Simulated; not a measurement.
# K on the Ti site in K₂TiF₆: how the atoms around it move

K on the Ti site in K₂TiF₆, a crystal with space group P3̄m1: charge state −3, in a supercell of 54 atoms. The atoms were relaxed with r²SCAN.

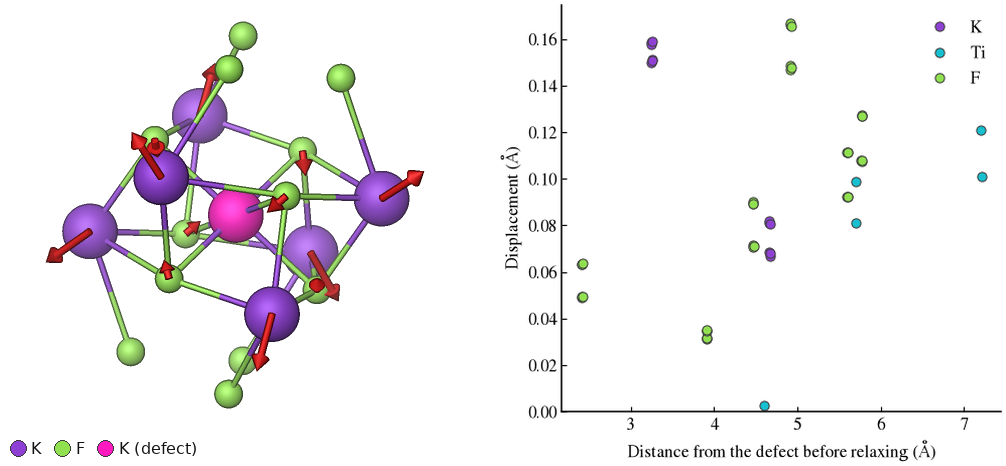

Left: the surroundings of the defect before relaxing, with arrows 9 times as long as the displacements. Right: how far each other atom moves.

The nearest neighbours of the K atom are six F. Their distance from it shrinks from 2.42 to 2.39 Å on average. Most of their motion is sideways. The largest displacement of another atom is 0.17 Å; beyond 4.6 Å, half the shortest distance between a defect and its periodic image, no atom moves by more than 0.17 Å.

The run (relaxation of atoms, from a saved state, r2SCAN, spin-polarised, K13Ti5F36, 54 atoms, charge -3, k-mesh 1×1×1, cutoff 500 eV) took 8.2 min on 4 threads of Arm Neoverse V1, shared host. The earlier runs whose files it reads are not counted.
